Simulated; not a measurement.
## Geometry relaxation, with input and output: BN

System: BN (4 atoms in the cell).
Method: DFT r2SCAN, scalar-relativistic, plane waves, PAW, no spin polarisation.

The structure derives from a Materials Project entry. It belongs to a series of runs on one base structure; here: the database's cell, atoms relaxed.

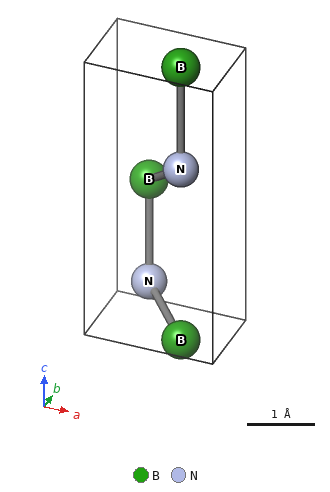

The structure as given in the input (ball-and-stick view of the cell of the calculation, seen slightly off an axis). Near neighbours in the crystal (not all of them lie inside the picture): B has 4 N at 1.57 to 1.58 Å; N has 4 B at 1.57 to 1.58 Å.

Input:
```yaml
crystal:
  lattice:
    - [2.5539396017, 0.0, 0.0]
    - [-1.2769698009, 2.2117765748, 0.0]
    - [0.0, 0.0, 4.226855]
  atoms:
    - { symbol: B, position: [0.66666667, 0.33333333, 0.999724] }
    - { symbol: B, position: [0.33333333, 0.66666667, 0.499724] }
    - { symbol: "N", position: [0.66666667, 0.33333333, 0.625276] }
    - { symbol: "N", position: [0.33333333, 0.66666667, 0.125276] }
basis:
  ecutwfc: 500
kpoints:
  mp_grid: { grid: [12, 12, 6] }
hamiltonian:
  xc: r2scan
scf:
  occupations: { method: gaussian, width: 0.02 }
output:
  forces: true
  stress: true
  eigenvalues: true
  write_density: true
  write_potential: true
  elf: true
  volumetric_format: npy
relax:
  adjacent_minimum: "off"
  f_tol: 0.01
  max_steps: 40
```

Run on 1 thread of Intel Xeon (Granite Rapids), 192 GiB of memory available, shared host.

Launch command:
```bash
dft run input.yaml --threads 1 --pin off --max-ram 2560MiB --backend cpu --events-out ev --progress --plain --runs-dir out
```

What the program printed:
```
Warning: output.stress: scf.convergence.dr2_threshold = 1e-7 eV (the SCF's general default) is looser than the 4e-10 eV advised for a printed stress (1e-10 eV for each atom of the cell: 4). What an SCF threshold leaves in a stress goes as its square root, and in the free energy as the threshold itself, and one threshold admits the most on a small cell: of the crystals measured, under no hybrid functional and no lock of the moments, on runs that ended without the residual-converged pass, on stresses that held no estimate of that error, the worst erred by over 100 MPa in a component at 1e-7 eV an atom and by under 5 at 1e-10. Every solve of this run answers to scf.convergence.dr2_threshold, and the tensor of one is reported: a single SCF on the reported geometry and on this run's grids (its basis.xc_grid and basis.ecutrho_ratio typed), with scf.convergence.dr2_threshold at 4e-10 eV or tighter, prints it and tightens no other solve. Else set scf.convergence.dr2_threshold to 4e-10 eV or tighter. The threshold is an SCF's pass mark: one that does not reach it within its budget of iterations ends unconverged, or closes short of it on a stop that the run arms, and scf.convergence.dr2_threshold's page says what that costs each kind of run
Engine: dft, x86_64-unknown-linux-gnu
Pseudopotentials: kind: paw
Pseudopotential: B, paw, valence charge 3, recommended cutoff 500 eV (meta_gga), B.paw
Pseudopotential: N, paw, valence charge 5, recommended cutoff 500 eV (meta_gga), N.paw
Functional definition: r2SCAN
  parameter k0 = 0.174
  parameter k1 = 0.065
  parameter a1 = 4.9479
  exchange = r2scan_x(k0 = k0, k1 = k1, a1 = a1)
  correlation = r2scan_c
Crystal: 4 atoms, lattice volume = 23.876 Å³
Basis set: ecut = 500 eV, 591 PW (Γ), exchange–correlation on 80×80×128 points (64 copies of the dense FFT grid, shifted against one another)
Bands: 12, of which v1, the nominal top of the filled ones, is band 8 counted from 1 (7 counted from 0)
Symmetry: 12 space group operations
Space group: P63mc (ITA 186), of the structure as read, at distance tolerance 2.9e-5 Å
k-points: 76 of 864 (time reversal used)
Non-local potential: B, projectors of the file, l = 0: 2, l = 1: 2, l = 2: 1
Non-local potential: N, projectors of the file, l = 0: 2, l = 1: 2, l = 2: 1
PAW form: soft (Blöchl's): semilocal exchange-correlation on the pseudo side does not see the compensation charge
PAW frozen core: B, regenerated for the run's functional (the file was generated under x = pbe(κ = 0.804, μ = 0.2195149727645171), c = pbe(β = 0.06672455060314922))
PAW frozen core: N, regenerated for the run's functional (the file was generated under x = pbe(κ = 0.804, μ = 0.2195149727645171), c = pbe(β = 0.06672455060314922))
PAW one-centre angular grid: B, 302 points (default); XC on 160 Gauss nodes
PAW one-centre angular grid: N, 302 points (default); XC on 160 Gauss nodes
Initial density: superposition of atomic densities (neutral atoms: chi_scale 0, normalization atom), corrected by the library's trained network
Initial wavefunctions: pseudopotential atomic-orbital guess
Functional: x = r2scan, c = r2scan; τ floored in thin density (d = 2e-4 eV/Å³)
SCF iter   1: F=—  HF=-1087.746712 eV  |F-HF|=—  |Δ(HF+E_count)|=         —  Δρ=1.02e-2  dr2=1.67e-2  dr2_τ=6.27e-1  ethr=1.77e-3  ⟨swp⟩=5.7  Hψ=5497  notcnv=0
preconditioner: auto → none  [insulator: Δε(μ)=5.740 eV  Ē_g=18.670 eV  σ=0.020 eV  W_gap=1.00  n_scr=2 (ndim 8)  ℏωp=30.4 eV  f_vac=0.000  D(μ)=0.00/eV (n_scr^D=0)  ε∞_Penn≈3.7]
SCF iter   2: F=—  HF=-1087.931327 eV  |F-HF|=—  |Δ(HF+E_count)|=   1.85e-1  Δρ=6.34e-3  dr2=3.78e-3  dr2_τ=2.60e-4  ethr=1.04e-4  ⟨swp⟩=3.0  Hψ=2680  notcnv=0
SCF iter   3: F=—  HF=-1087.931749 eV  |F-HF|=—  |Δ(HF+E_count)|=   4.23e-4  Δρ=5.44e-4  dr2=2.98e-5  dr2_τ=4.15e-5  ethr=2.37e-5  ⟨swp⟩=3.0  Hψ=1807  notcnv=0
SCF iter   4: F=—  HF=-1087.931766 eV  |F-HF|=—  |Δ(HF+E_count)|=   1.64e-5  Δρ=1.07e-4  dr2=1.13e-6  dr2_τ=1.46e-7  ethr=1.86e-7  ⟨swp⟩=2.2  Hψ=1520  notcnv=0
iter 5 did not close the SCF: its close was put off for the readings that it lacked (scf_convergence_deferred on its scf_iter line)
SCF iter   5: F=-1087.931766 eV  HF=-1087.931766 eV  |F-HF|=1.73e-7  |Δ(HF+E_count)|=   4.09e-7  Δρ=4.36e-5  dr2=3.88e-7  dr2_τ=2.30e-8  ethr=7.06e-9  ⟨swp⟩=2.0  Hψ=1516  notcnv=0
SCF iter   6: F=-1087.931766 eV  HF=-1087.931766 eV  |F-HF|=1.02e-9  |Δ(HF+E_count)|=   3.85e-8  Δρ=5.99e-6  dr2=2.12e-9  dr2_τ=4.87e-10  ethr=2.42e-9  ⟨swp⟩=6.0  Hψ=5559  notcnv=0
SCF 1 converged in 6 iterations: F = -1087.931766 eV  dr2 = 2.12e-9
  greatest PAW one-centre occupation: 0.796 electrons in one spin orbital (limit 2), on the N atom at site 2 (counted from 0), in its partial waves of l = 0
relax step   1: F+E_penalty+E_count = -1087.93176610 eV  Δ(F+E_penalty+E_count) = +0.000e0 eV  max|allowed force component| = 2.471e-2 eV/Å  Δτ_max = 0.0000 Å  (6 SCF iters, dr2 threshold 2.50e-6 eV, accepted)
Initial density: handed on by an earlier stage of this run
Initial wavefunctions: those handed on with the density
iter 1 solved again at ethr=3.79e-9 eV; its pass at ethr=3.10e-3 eV (dr2=6.06e-7 eV) is discarded
SCF iter   1: F=—  HF=-1087.931781 eV  |F-HF|=—  |Δ(HF+E_count)|=         —  Δρ=6.51e-5  dr2=6.05e-7  dr2_τ=2.10e-6  ethr=3.79e-9  ⟨swp⟩=1.9  Hψ=3851  notcnv=0
preconditioner: auto → none  [insulator: Δε(μ)=5.762 eV  Ē_g=18.649 eV  σ=0.020 eV  W_gap=1.00  n_scr=2 (ndim 8)  ℏωp=30.4 eV  f_vac=0.000  D(μ)=0.00/eV (n_scr^D=0)  ε∞_Penn≈3.7]
SCF iter   2: F=-1087.931781 eV  HF=-1087.931781 eV  |F-HF|=1.74e-8  |Δ(HF+E_count)|=   7.45e-8  Δρ=2.92e-5  dr2=9.64e-8  dr2_τ=3.48e-9  ethr=6.25e-10  ⟨swp⟩=6.0  Hψ=5566  notcnv=0
SCF 2 converged in 2 iterations: F = -1087.931781 eV  dr2 = 9.64e-8
  greatest PAW one-centre occupation: 0.796 electrons in one spin orbital (limit 2), on the N atom at site 3 (counted from 0), in its partial waves of l = 0
relax step   2: F+E_penalty+E_count = -1087.93178137 eV  Δ(F+E_penalty+E_count) = -1.527e-5 eV  max|allowed force component| = 1.623e-2 eV/Å  Δτ_max = 0.0002 Å  (2 SCF iters, accepted)
SCF iter   1: F=—  HF=-1087.931793 eV  |F-HF|=—  |Δ(HF+E_count)|=         —  Δρ=1.52e-4  dr2=3.18e-6  dr2_τ=7.59e-6  ethr=1.38e-7  ⟨swp⟩=2.0  Hψ=2730  notcnv=0
preconditioner: auto → none  [insulator: Δε(μ)=5.774 eV  Ē_g=18.649 eV  σ=0.020 eV  W_gap=1.00  n_scr=2 (ndim 8)  ℏωp=30.4 eV  f_vac=0.000  D(μ)=0.00/eV (n_scr^D=0)  ε∞_Penn≈3.7]
SCF iter   2: F=—  HF=-1087.931793 eV  |F-HF|=—  |Δ(HF+E_count)|=   2.16e-7  Δρ=6.93e-5  dr2=5.19e-7  dr2_τ=1.94e-8  ethr=1.99e-8  ⟨swp⟩=1.1  Hψ=1559  notcnv=0
SCF iter   3: F=-1087.931793 eV  HF=-1087.931793 eV  |F-HF|=2.91e-9  |Δ(HF+E_count)|=   2.00e-8  Δρ=9.89e-6  dr2=6.98e-9  dr2_τ=4.84e-10  ethr=6.25e-10  ⟨swp⟩=9.1  Hψ=6457  notcnv=0
SCF 3 converged in 3 iterations: F = -1087.931793 eV  dr2 = 6.98e-9
relax step   3: F+E_penalty+E_count = -1087.93179293 eV  Δ(F+E_penalty+E_count) = -1.157e-5 eV  max|allowed force component| = 8.731e-5 eV/Å  Δτ_max = 0.0004 Å  (3 SCF iters, accepted)
iter 1 solved again at ethr=4.37e-11 eV; its pass at ethr=3.10e-3 eV (dr2=6.99e-9 eV) is discarded
SCF iter   1: F=—  HF=-1087.931793 eV  |F-HF|=—  |Δ(HF+E_count)|=         —  Δρ=9.89e-6  dr2=6.98e-9  dr2_τ=4.84e-10  ethr=4.37e-11  ⟨swp⟩=1.0  Hψ=5925  notcnv=0
preconditioner: auto → none  [insulator: Δε(μ)=5.773 eV  Ē_g=18.649 eV  σ=0.020 eV  W_gap=1.00  n_scr=2 (ndim 8)  ℏωp=30.4 eV  f_vac=0.000  D(μ)=0.00/eV (n_scr^D=0)  ε∞_Penn≈3.7]
SCF iter   2: F=-1087.931793 eV  HF=-1087.931793 eV  |F-HF|=9.72e-10  |Δ(HF+E_count)|=   2.40e-9  Δρ=5.01e-6  dr2=1.76e-9  dr2_τ=1.03e-10  ethr=4.36e-11  ⟨swp⟩=6.1  Hψ=4167  notcnv=0
SCF 4 converged in 2 iterations: F = -1087.931793 eV  dr2 = 1.76e-9
```

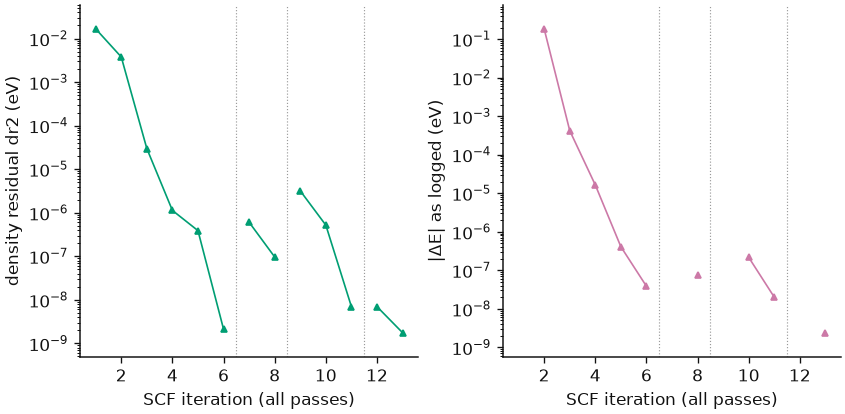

Convergence of the self-consistent field: density residual dr2 and size of the energy change against the SCF iteration. Dotted lines part the SCF passes that the log prints in full.

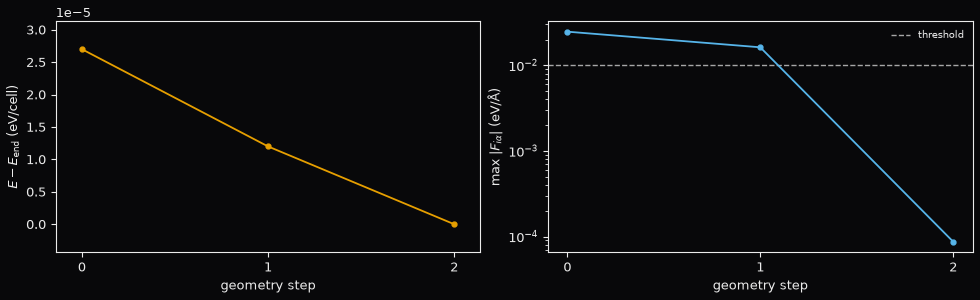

Progress of the relaxation, step by step (the first geometry is step 0 here and step 1 in the log). The energy falls by next to nothing (0.0 meV per cell of the calculation) in 2 geometry steps. Largest force component: 0.025 eV/Å at the start, under 0.0001 eV/Å at the end. No atom moves by more than 0.005 Å. The cell doesn't change. The space group stays P6_3mc (No. 186). (Atoms are counted from 1 in the order of the input.)

```
SCF converged after 2 iterations
Free energy (F): -1087.931793 eV
Harris-Foulkes:  -1087.931793 eV  (|F-HF|=9.72e-10)
Internal energy: -1087.931793 eV  (E = F + TS)
E sigma→0 (E₀):  -1087.931793 eV
Fermi energy:    13.882428 eV
--- Per-component energies (eV) ---
  E_band       = 42.068954
  E_kinetic    = 370.708687
  E_local      = -354.364766  (includes V_loc(G=0)·N_el)
  E_nonlocal   = 111.553980
  E_hartree    = 100.713666
  E_xc         = -184.337623
  E_vxc        = -255.124425  (∫ρ·V_xc dr)
  E_paw        = -418.786163  (= ΣΔE_a)
  E_vpaw       = -46.113490  (= ΣTr[D̂ρ^β])
  E_aug_tail   = 0.000046  (compensation charges beyond the density's cutoff)
  E_vtau       = 13.981540  (kinetic-family band-sum trace: ∫τ·v_τ [+ j·A + Jᵃ·Aᵃ] dr)
  E_ewald      = -713.323606
  E_core_change = -0.096013  (= ΣΔE_core)
  E_smearing   = -0.000000  (= −TS)
  E_closure    = -0.000000  (closes the sum)
  Σ components = -1087.931793   (vs F -1087.931793, Δ=0.00e0)
--- Forces (eV/Å), atoms counted from 1 ---
  atom   1  B      0.00000000     0.00000000    -0.00003593
  atom   2  B     -0.00000000    -0.00000000    -0.00003593
  atom   3  N     -0.00000000    -0.00000000     0.00006693
  atom   4  N      0.00000000     0.00000000     0.00006693
  max |Σ_I F_I| component: 6.20e-5 eV/Å
--- Stress (GPa, compression-positive) ---
       -4.514394      -0.000000       0.000000
       -0.000000      -4.514394       0.000000
        0.000000       0.000000      -5.156679
  P = ⅓ Tr σ = -4.7285 GPa (-47.285 kbar)
--- Band table (eV; the first three rows and the last of 76) ---
  k-point 0: bands = ["-10.3460", "-6.1728", "-0.2060", "8.8222", "8.8222", "10.7350", "10.9959", "10.9959", "20.0670", "20.0670", "20.2307", "21.0570"]
  k-point 1: bands = ["-10.1755", "-6.7202", "0.6473", "8.9431", "8.9431", "9.8007", "10.8166", "10.8166", "20.2692", "20.2692", "20.6562", "21.0663"]
  k-point 2: bands = ["-9.6707", "-7.8063", "2.6288", "7.6360", "9.2873", "9.2873", "10.3589", "10.3589", "20.8335", "20.8335", "21.0855", "21.0955"]
  k-point 75: bands = ["-4.8559", "-4.8559", "1.8503", "1.8503", "3.1201", "3.1201", "7.8842", "7.8842", "20.9289", "20.9289", "21.9088", "21.9088"]
--- Relaxed structure (3 steps of the walk, 3 accepted, 0 SCFs on fresh bases) ---
  F+E_penalty+E_count = -1087.93179293 eV   max|allowed force component| = 8.731e-5 eV/Å
  atoms:
    - { symbol: B, position: [0.6666666666666666, 0.3333333333333333, 0.9998526892421307] }
    - { symbol: B, position: [0.33333333333333326, 0.6666666666666667, 0.4998526892421308] }
    - { symbol: N, position: [0.6666666666666666, 0.3333333333333333, 0.6251473107578692] }
    - { symbol: N, position: [0.33333333333333326, 0.6666666666666667, 0.1251473107578692] }
```

Trajectory as extended XYZ (Å, eV, eV/Å), 3 frames, from step=1 to step=3:
```
4
Lattice="2.5539 0.0000 0.0000 -1.2770 2.2118 0.0000 0.0000 0.0000 4.2269" Properties=species:S:1:pos:R:3:forces:R:3 step=1 energy=-1087.93177
B     1.2770    0.7373    4.2257    0.0000   0.0000   0.0247
B     0.0000    1.4745    2.1123    0.0000   0.0000   0.0247
N     1.2770    0.7373    2.6430    0.0000   0.0000  -0.0247
N     0.0000    1.4745    0.5295    0.0000   0.0000  -0.0247
4
Lattice="2.5539 0.0000 0.0000 -1.2770 2.2118 0.0000 0.0000 0.0000 4.2269" Properties=species:S:1:pos:R:3:forces:R:3 step=2 energy=-1087.93178
B     1.2770    0.7373    4.2259    0.0000   0.0000   0.0163
B     0.0000    1.4745    2.1124    0.0000   0.0000   0.0163
N     1.2770    0.7373    2.6428    0.0000   0.0000  -0.0162
N     0.0000    1.4745    0.5293    0.0000   0.0000  -0.0162
4
Lattice="2.5539 0.0000 0.0000 -1.2770 2.2118 0.0000 0.0000 0.0000 4.2269" Properties=species:S:1:pos:R:3:forces:R:3 step=3 energy=-1087.93179
B     1.2770    0.7373    4.2262    0.0000   0.0000   0.0000
B     0.0000    1.4745    2.1128    0.0000   0.0000   0.0000
N     1.2770    0.7373    2.6424    0.0000   0.0000   0.0001
N     0.0000    1.4745    0.5290    0.0000   0.0000   0.0001
```

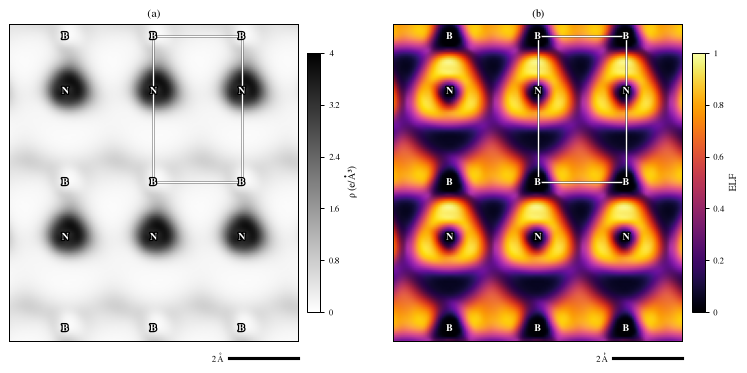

(a) valence pseudo-density; (b) ELF on the (100) plane of the conventional cell. Atoms in the plane: B and N. Away from the nuclei the density in this plane falls to 0.13 e/Å³ at its lowest. Core electrons are frozen (PAW), so the fields are smoothed inside the atomic spheres.

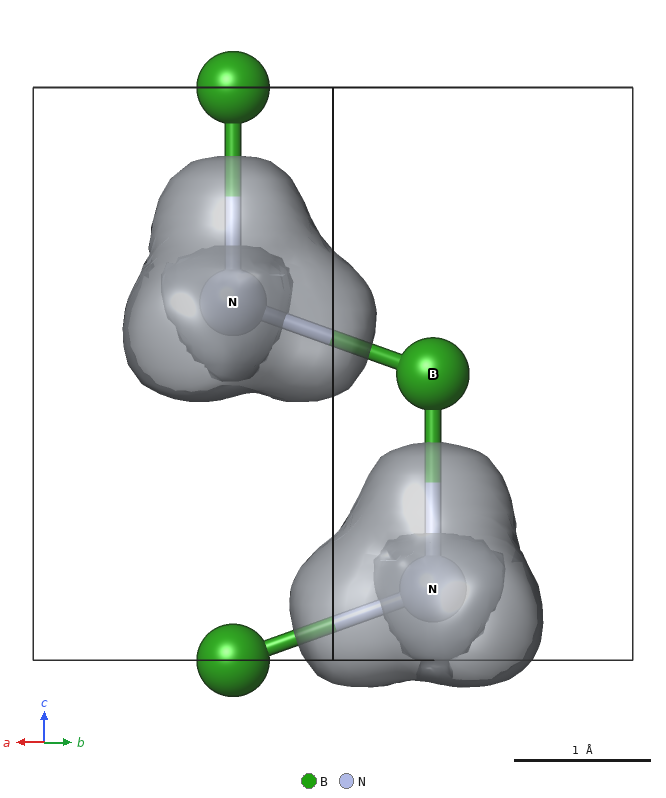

Isosurface of the ELF at 0.7 (grey), seen along [110]. Core shells and regions of very low density are left out. Sticks mark near contacts. The outline is the cell set on symmetry axes. Values along the shortest contacts: B–N (1.57 Å): the ELF peaks at about 0.95 between the atoms (a polar covalent bond).

Key numbers:

| quantity | value |
| --- | --- |
| outcome | converged |
| space group (tolerance 0.01 Å) | P6₃mc (186) |
| electrons treated | 16 |
| free energy | −1087.9318 eV |
| Fermi energy | 13.882 eV |
| gap on the k-point mesh | 5.77 eV |
| pressure | −4.73 GPa |
| final volume | 23.88 Å³ |
| largest force (length of the vector) at the end | under 0.001 eV/Å |
| final cell | a = 2.554 Å, b = 2.554 Å, c = 4.227 Å, α = 90.00°, β = 90.00°, γ = 120.00° |
| wall time | 8.2 s |
| peak memory | 0.45 GiB |

Notes:

Warnings of the run: the SCF threshold is looser than advised for the printed stress.
